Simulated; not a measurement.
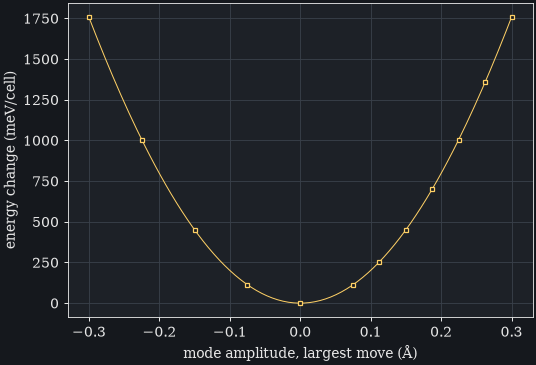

The plot gives the computed energy change against mode amplitude for ScAl, space group Cmcm (No. 63).

The given structure:
```xyz
8
Lattice="-3.2907 0.0000 4.3368 -3.2907 0.0000 -4.3368 1.6454 -5.5086 0.0000" Properties=species:S:1:pos:R:3 pbc="T T T"
Sc   -1.6454   -3.7157    1.0842
Sc   -1.6454   -3.7157   -3.2526
Sc   -3.2907   -1.7930   -1.0842
Sc   -3.2907   -1.7930    3.2526
Al   -1.6454   -0.7669    1.0842
Al   -4.9361   -0.7669    1.0842
Al   -3.2907   -4.7418   -1.0842
Al    0.0000   -4.7418   -1.0842
```

Displacement pattern for amplitude 1 (x, y, z for each atom, in the order of the cell):
| atom | x | y | z |
| --- | --- | --- | --- |
| Sc1 | 0.75 | 0.00 | 0.00 |
| Sc2 | 0.75 | 0.00 | 0.00 |
| Sc3 | −0.75 | 0.00 | 0.00 |
| Sc4 | −0.75 | 0.00 | 0.00 |
| Al5 | 1.00 | 0.00 | 0.00 |
| Al6 | 1.00 | 0.00 | 0.00 |
| Al7 | −1.00 | 0.00 | 0.00 |
| Al8 | −1.00 | 0.00 | 0.00 |

Calculation: a normal mode of the cell frozen into a crystal at growing amplitude, by plane-wave density functional theory with PAW datasets, free energies less that of the undisturbed cell, pressure positive in compression; scalar-relativistic. Level: PBEsol, no spin polarisation.

wave cutoff 420 eV; k mesh 10×10×10; occupations Gaussian; smearing width 0.15 eV; k shift (0, 0, 0) (mesh steps); start relaxed.

The points at mode amplitude −0.075 and 0.15 follow from computed ones by symmetry.

From this curve and the settings, what does the calculation give for the force along the mode and pressure at the same points?

The force along the mode falls from 11.2 eV/Å at mode amplitude −0.3000 Å to −11.2 eV/Å at 0.3000 Å, and changes sign near 0.000 Å. The pressure goes from 3.143 GPa at mode amplitude −0.3000 Å to 3.144 GPa at 0.3000 Å, not monotonically, with a low of 0.005 GPa at 0.0000 Å.

```tsv
mode amplitude, largest move (Å)	force along the mode (eV/Å)	pressure (GPa)
-0.3000	11.2	3.143
-0.2250	8.8	1.840
-0.1500	6.0	0.843
-0.0750	3.0	0.218
0.0000	0.0	0.005
0.0750	-3.0	0.218
0.1125	-4.5	0.482
0.1500	-6.0	0.843
0.1875	-7.4	1.299
0.2250	-8.8	1.841
0.2625	-10.0	2.459
0.3000	-11.2	3.144
```

Cost: 9 of the runs behind this (PBEsol single point; inputs of 8 atoms) took 20 to 25 s of wall time each (median 21 s), on 2 threads of Intel Xeon 6975P-C (Granite Rapids). Launch command: `dft run input.yaml --threads 2 --pin off --max-ram 5120MiB --backend cpu --events-out ev --progress --plain --runs-dir out`. The hosts were shared, so the times are rough. The program was a development build.
